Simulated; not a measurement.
**Run report: BN, single-point calculation**

The run: single-point calculation of BN (8 atoms in the cell). Method and program: DFT PBE+D3(BJ), scalar-relativistic, plane waves, PAW, no spin polarisation.

The structure derives from an entry of the Crystallography Open Database. It belongs to a series of runs on one base structure; here: all atoms moved at random, sigma 0.02 A a component, cell strained at random, sigma 0.06. Figures and captions count atoms from 1; the log counts them from 0 in places.

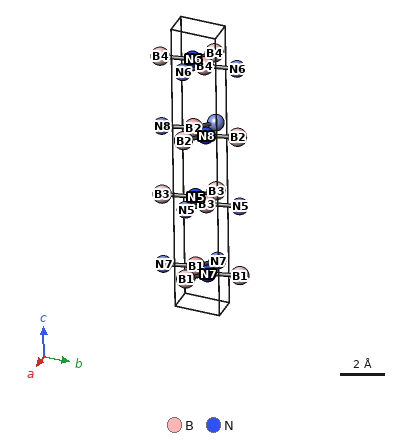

Figure 1. The structure (ball-and-stick view of the reduced cell, seen slightly off an axis; neighbours outside the cell are drawn fainter; atoms are numbered from 1 in the order of the input).

### The input
```yaml
crystal:
  lattice:
    - [2.5137901981, 0.1142300013, 0.0111840034]
    - [-1.1579690161, 2.1295699534, -0.0940640677]
    - [0.0590502127, -0.5393860561, 13.3085305535]
  atoms:
    - { symbol: B, position: [0.3266108083, 0.6630958779, 0.1249477815] }
    - { symbol: B, position: [0.3239068614, 0.6572282726, 0.6251543208] }
    - { symbol: B, position: [0.662792932, 0.3443514129, 0.3767928363] }
    - { symbol: B, position: [0.6671343037, 0.3336303509, 0.8761558828] }
    - { symbol: "N", position: [0.344814085, 0.6661828389, 0.3755638374] }
    - { symbol: "N", position: [0.3290029268, 0.6543803098, 0.8726868278] }
    - { symbol: "N", position: [0.6681904185, 0.3462047493, 0.1245503356] }
    - { symbol: "N", position: [0.6775476643, 0.3349261877, 0.6241481778] }
basis:
  ecutwfc: 420
kpoints:
  mp_grid: { grid: [12, 12, 2] }
hamiltonian:
  xc: pbe
  dispersion: d3bj
scf:
  occupations: { method: gaussian, width: 0.05 }
output:
  forces: true
  stress: true
  eigenvalues: true
```

Machine: 1 thread of Intel Xeon (Granite Rapids), 192 GiB of memory available, shared host.

Launched with:
```bash
dft run input.yaml --threads 1 --pin off --max-ram 2560MiB --backend cpu --events-out ev --progress --plain --runs-dir out
```

### The program's output
```
Engine: dft, x86_64-unknown-linux-gnu
Pseudopotentials: kind: paw
Pseudopotential: B, paw, valence charge 3, recommended cutoff 420 eV (normal), B.paw
Pseudopotential: N, paw, valence charge 5, recommended cutoff 420 eV (normal), N.paw
Functional definition: PBE
  parameter kappa = 0.804
  parameter beta = 0.06672455060314922
  exchange = pbe_x(kappa = kappa, mu = beta*pi^2/3)
  correlation = pbe_c(beta = beta)
Crystal: 8 atoms, lattice volume = 72.882 Å³
Basis set: ecut = 420 eV, 1425 PW (Γ), exchange–correlation on 36×36×180 points (8 copies of the dense FFT grid, shifted against one another)
Bands: 24, of which v1, the nominal top of the filled ones, is band 16 counted from 1 (15 counted from 0)
Symmetry: 1 space group operations
Space group: P1 (ITA 1), of the structure as read, at distance tolerance 4.2e-5 Å
k-points: 148 of 288 (time reversal used)
Non-local potential: B, projectors of the file, l = 0: 2, l = 1: 2, l = 2: 1
Non-local potential: N, projectors of the file, l = 0: 2, l = 1: 2, l = 2: 1
PAW form: soft (Blöchl's): semilocal exchange-correlation on the pseudo side does not see the compensation charge
PAW one-centre angular grid: B, 110 points (default); XC on 64 Gauss nodes
PAW one-centre angular grid: N, 110 points (default); XC on 64 Gauss nodes
Initial density: superposition of atomic densities (neutral atoms: chi_scale 0, normalization atom), corrected by the library's trained network
Initial wavefunctions: pseudopotential atomic-orbital guess
Functional: x = pbe(κ = 0.804, μ = 0.2195149727645171), c = pbe(β = 0.06672455060314922)
SCF iter   1: F=—  HF=-2169.828776 eV  |F-HF|=—  |Δ(HF+E_count)|=         —  Δρ=1.95e-3  dr2=1.31e-3  ethr=1.77e-3  ⟨swp⟩=6.6  Hψ=18483  notcnv=0  defer=19
preconditioner: auto → none  [insulator: Δε(μ)=3.691 eV  Ē_g=15.545 eV  σ=0.050 eV  W_gap=1.00  n_scr=10 (ndim 8)  ℏωp=24.6 eV  f_vac=0.021  D(μ)=0.00/eV (n_scr^D=0)  ε∞_Penn≈3.5]
SCF iter   2: F=—  HF=-2169.831827 eV  |F-HF|=—  |Δ(HF+E_count)|=   3.05e-3  Δρ=9.81e-4  dr2=2.87e-4  ethr=4.11e-6  ⟨swp⟩=2.2  Hψ=7121  notcnv=0  defer=109
SCF iter   3: F=—  HF=-2169.832489 eV  |F-HF|=—  |Δ(HF+E_count)|=   6.63e-4  Δρ=4.52e-4  dr2=7.62e-5  ethr=8.96e-7  ⟨swp⟩=2.0  Hψ=4959  notcnv=0  defer=67
automatic band count: iteration 3 solves 23 bands in place of 24: the levels show a gap, and the empty bands left out lie too high to hold charge; the band table lists the bands solved (type scf.n_extra_bands for more)
SCF iter   4: F=—  HF=-2169.832657 eV  |F-HF|=—  |Δ(HF+E_count)|=   1.68e-4  Δρ=1.07e-4  dr2=5.31e-6  ethr=2.38e-7  ⟨swp⟩=2.0  Hψ=4767  notcnv=0  defer=67
SCF iter   5: F=—  HF=-2169.832665 eV  |F-HF|=—  |Δ(HF+E_count)|=   7.28e-6  Δρ=4.08e-5  dr2=1.04e-6  ethr=1.66e-8  ⟨swp⟩=2.0  Hψ=5219  notcnv=0  defer=67
SCF iter   6: F=-2169.832665 eV  HF=-2169.832665 eV  |F-HF|=5.81e-8  |Δ(HF+E_count)|=   6.04e-7  Δρ=1.02e-5  dr2=4.46e-8  ethr=3.13e-10  ⟨swp⟩=7.6  Hψ=17195  notcnv=0
SCF 1 converged in 6 iterations: F = -2169.832665 eV  dr2 = 4.46e-8
  greatest PAW one-centre occupation: 0.799 electrons in one spin orbital (limit 2), on the N atom at site 4 (counted from 0), in its partial waves of l = 0
```

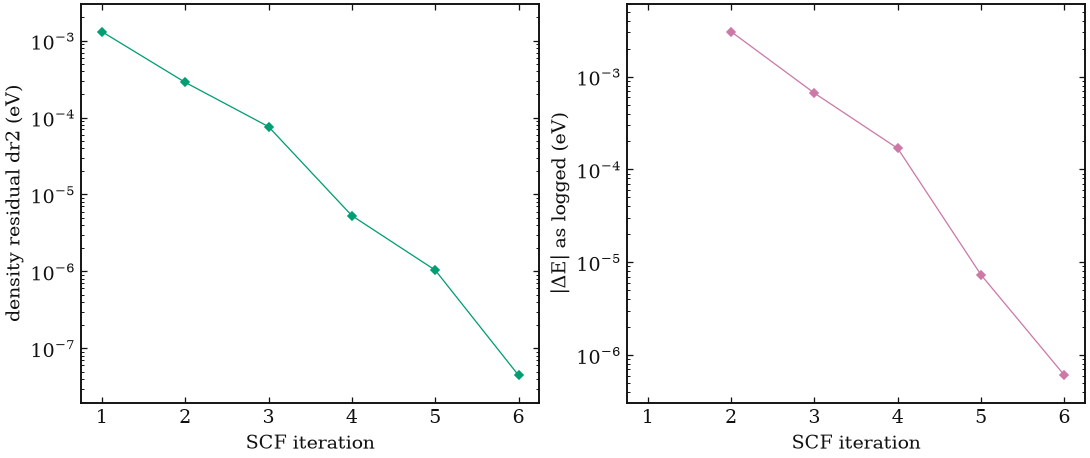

Figure 2. Convergence of the self-consistent field: density residual dr2 and size of the energy change against the SCF iteration. The residual falls at every step.

```
SCF converged after 6 iterations
Free energy (F): -2169.832665 eV
Harris-Foulkes:  -2169.832665 eV  (|F-HF|=5.81e-8)
Internal energy: -2169.832665 eV  (E = F + TS)
E sigma→0 (E₀):  -2169.832665 eV
Fermi energy:    6.665926 eV
--- Per-component energies (eV) ---
  E_band       = -77.098172
  E_kinetic    = 731.776569
  E_local      = -1382.869559  (includes V_loc(G=0)·N_el)
  E_nonlocal   = 231.270008
  E_hartree    = 445.351259
  E_xc         = -368.199751
  E_vxc        = -456.770700  (∫ρ·V_xc dr)
  E_paw        = -827.114354  (= ΣΔE_a)
  E_vpaw       = -91.203170  (= ΣTr[D̂ρ^β])
  E_aug_tail   = 0.000404  (compensation charges beyond the density's cutoff)
  E_ewald      = -998.929623
  E_disp       = -1.117617  (pairwise vdW)
  E_smearing   = -0.000000  (= −TS)
  E_closure    = 0.000000  (closes the sum)
  Σ components = -2169.832665   (vs F -2169.832665, Δ=0.00e0)
--- Forces (eV/Å), atoms counted from 1 ---
  atom   1  B     -1.24850391     1.60688674    -0.11462208
  atom   2  B      0.42672688     1.09779181    -0.19521306
  atom   3  B      3.60484546    -1.65514547    -0.08615626
  atom   4  B      1.31223942    -1.20765125    -0.54310262
  atom   5  N     -3.62527516     1.64944990     0.07919796
  atom   6  N     -1.32933932     1.20543229     0.55159477
  atom   7  N      1.26956653    -1.60469073     0.11098892
  atom   8  N     -0.41032025    -1.09206997     0.19726999
  max |Σ_I F_I| component: 6.03e-5 eV/Å
--- Stress (GPa, compression-positive) ---
        4.253091     -34.448077       1.616788
      -34.448180      -5.564358       0.189107
        1.616816       0.189120      -0.022948
  P = ⅓ Tr σ = -0.4447 GPa (-4.447 kbar)
--- Band table (eV; the first three rows and the last of 148) ---
  k-point 0: bands = ["-13.0752", "-12.9221", "-12.9146", "-12.7476", "-1.4939", "-0.5682", "-0.5287", "0.6465", "2.6736", "2.7242", "2.8757", "2.9432", "3.7391", "3.8293", "3.8506", "4.1633", "9.8323", "12.0119", "12.1718", "14.1174", "14.7635", "14.8837", "14.9780"]
  k-point 1: bands = ["-13.0577", "-12.9927", "-12.8425", "-12.7667", "-1.2612", "-1.2050", "0.2120", "0.3017", "2.6738", "2.7244", "2.8760", "2.9434", "3.7392", "3.8293", "3.8507", "4.1634", "10.4349", "10.5871", "13.5885", "13.7558", "14.4216", "14.9143", "14.9759"]
  k-point 2: bands = ["-12.9400", "-12.7947", "-12.7764", "-12.6169", "-1.3093", "-0.4425", "-0.3064", "0.8067", "2.4261", "2.4867", "2.5119", "2.7060", "3.1521", "3.2145", "3.4201", "3.5820", "10.0875", "12.1225", "12.4419", "14.3679", "14.7866", "14.9709", "15.1644"]
  k-point 147: bands = ["-9.6676", "-9.6403", "-9.5678", "-9.4109", "-4.0041", "-3.9402", "-3.9258", "-3.8213", "-0.1760", "-0.1397", "-0.0801", "0.1433", "3.9273", "4.0070", "4.5027", "4.5978", "9.1003", "9.1361", "9.7744", "10.0057", "12.7757", "12.7958", "12.8508"]
```

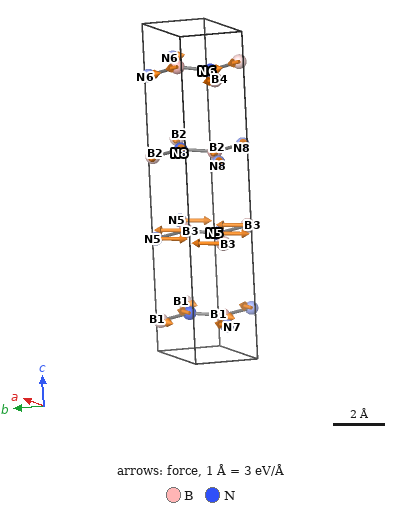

Figure 3. Forces on the atoms as orange arrows (ball-and-stick view of the reduced cell, seen at an oblique angle; neighbours outside the cell are drawn fainter; atoms are numbered from 1 in the order of the input). The largest act on N5 (3.98 eV/Å); B3 (3.97 eV/Å); N7 (2.05 eV/Å); B1 (2.04 eV/Å), among others. The geometry is not a stationary point of this energy.

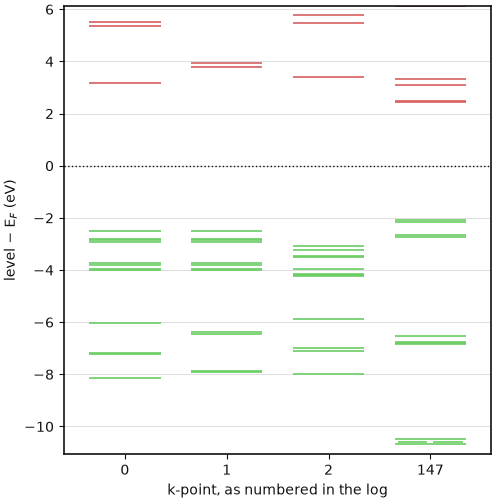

Figure 4. Kohn–Sham levels near the Fermi level (dotted) at the few k-points that the log prints; levels within 0.02 eV of each other stand side by side. Among these points the highest filled and lowest empty levels are 4.50 eV apart; the gap on the full mesh, 3.69 eV, has an edge at a point that isn't printed.

### Summary

| quantity | value |
| --- | --- |
| outcome | converged |
| space group (tolerance 0.01 Å) | P1 (1) |
| electrons treated | 32 |
| free energy | −2169.8327 eV |
| Fermi energy | 6.666 eV |
| gap on the k-point mesh | 3.69 eV |
| pressure | −0.44 GPa |
| largest force (length of the vector) | 3.984 eV/Å |
| wall time | 9 s |
| peak memory | 0.49 GiB |
